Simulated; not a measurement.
# KMgF₃: vibrational heat capacity

KMgF₃ (space group Pm3̄m, No. 221); a = 3.992 Å. The phonons behind the curve were computed with PBEsol from force constants that density-functional perturbation theory gave on 4 × 4 × 4 wavevectors (a plane-wave cutoff of 420 eV and 8 × 8 × 8 k-points), at the computed lattice constants.

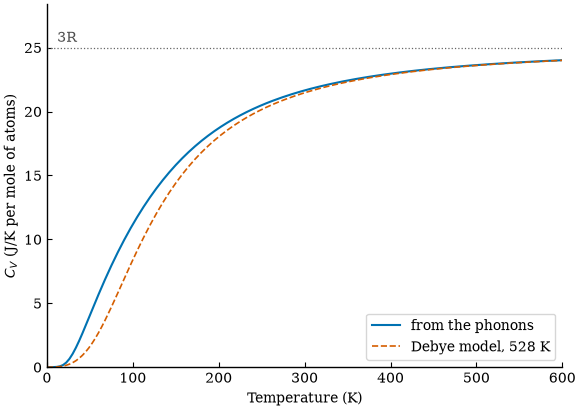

At 300 K the heat capacity is 21.7 J/K per mole of atoms, 87 % of the classical 3R = 24.9. It passes half of the classical value at 112 K. The highest phonon frequency is 552 cm⁻¹, which corresponds to 794 K: far below that temperature the stiffest modes are hardly excited. The dashed line is a Debye model with 528 K, taken from the second moment of the spectrum. It departs most near 75 K, where it is 3.2 J/K lower than the sum over the computed modes. All of this is harmonic, at constant volume.

Run time: 12 min on 4 threads of Arm Neoverse V1, shared host (DFPT phonons, PBEsol, KMgF3, 5 atoms, k-mesh 8×8×8, cutoff 420 eV, q-mesh 4×4×4).
